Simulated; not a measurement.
# H_Br in LiBr by PBEsol and r²SCAN

H on a Br site (H_Br) in LiBr (Fm3̄m), in a supercell of 54 atoms, run with PBEsol and with r²SCAN, both on PBEsol geometries. Chemical potentials are those of the pure elements in each functional. For Br that is the Br-rich limit. Other conditions shift all charge states alike, by an amount that depends on the compounds of H too. Each panel has its own valence edge at zero. The table lists the levels that lie inside the gap in both.

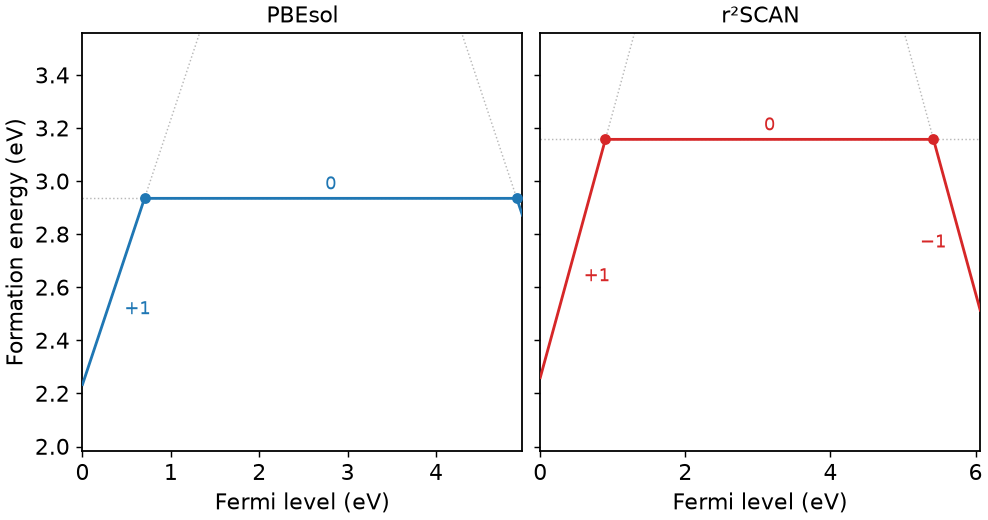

```
level above the valence edge (eV)  PBEsol  r²SCAN
                          ε(+1/0)    0.70    0.90
                          ε(0/−1)    4.91    5.42
                              gap    4.98    6.06
```

The gap opens from 4.98 eV in PBEsol to 6.06 eV in r²SCAN. Through the gap the lowest state goes +1 → 0 → −1 in both. Of the levels inside both gaps, counted from each one's valence edge, ε(0/−1) moves the most, up by 0.51 eV. Under these conditions the neutral defect costs 2.94 eV in PBEsol and 3.16 eV in r²SCAN. Charge states from +1 to −1 were run. Levels within about 0.2 eV of a band edge can't be told from shallow ones in a cell of 54 atoms. Dotted lines continue the other charge states.

Values given without a source come from calculations.

Measured cost of this study's runs, whether or not they are used above, all on 4 threads of Arm Neoverse N1, shared host:

| run | level | formula | atoms | charge | k-mesh | cutoff | runs | wall time |
| --- | --- | --- | --- | --- | --- | --- | --- | --- |
| relaxation of atoms | PBEsol, spin-polarised | Li27HBr26 | 54 | -1 to +1 | 1×1×1 | 420 eV | 2 | 6.5 to 10 min each |
| relaxation of atoms | PBEsol | Li27HBr26 | 54 | 0 | 1×1×1 | 420 eV | 1 | 2.8 min |
| SCF | PBEsol | LiBr | 2 in the unit cell | 0 | 1×1×1 | 420 eV | 1 | 13 s |
| SCF and bands | PBEsol | LiBr | 2 | 0 | 9×9×9 | 420 eV | 2 | 1.4 s each |
| SCF and fields at the nuclei, from a saved state | PBEsol, spin-polarised | Li27HBr26 | 54 | -1 to +1 | 2×2×2 | 420 eV | 2 | 3.9 to 4.5 min each |
| SCF, from a saved state | PBEsol | Li27HBr26 | 54 | 0 | 2×2×2 | 420 eV | 3 | 87 s to 1.8 min each |
| SCF | PBEsol | LiBr | 54 | 0 | 2×2×2 | 420 eV | 1 | 23 s |
| place-levels (post-processing) | PBEsol | Li27HBr26 | 54 | 0 | – | – | 1 | 0.63 s |
| SCF and fields at the nuclei | r2SCAN, spin-polarised | Li27HBr26 | 54 | -1 to +1 | 2×2×2 | 500 eV | 2 | 8.7 to 9.8 min each |
| SCF | r2SCAN | Li27HBr26 | 54 | 0 | 2×2×2 | 500 eV | 1 | 2.8 min |
| SCF and bands | r2SCAN | LiBr | 2 | 0 | 6×6×6 | 500 eV | 1 | 3.2 s |
| place-levels (post-processing) | r2SCAN | Li27HBr26 | 54 | 0 | – | – | 1 | 0.34 s |

Each time is that of one step. Some steps read the files of earlier runs, which need not all be listed here.
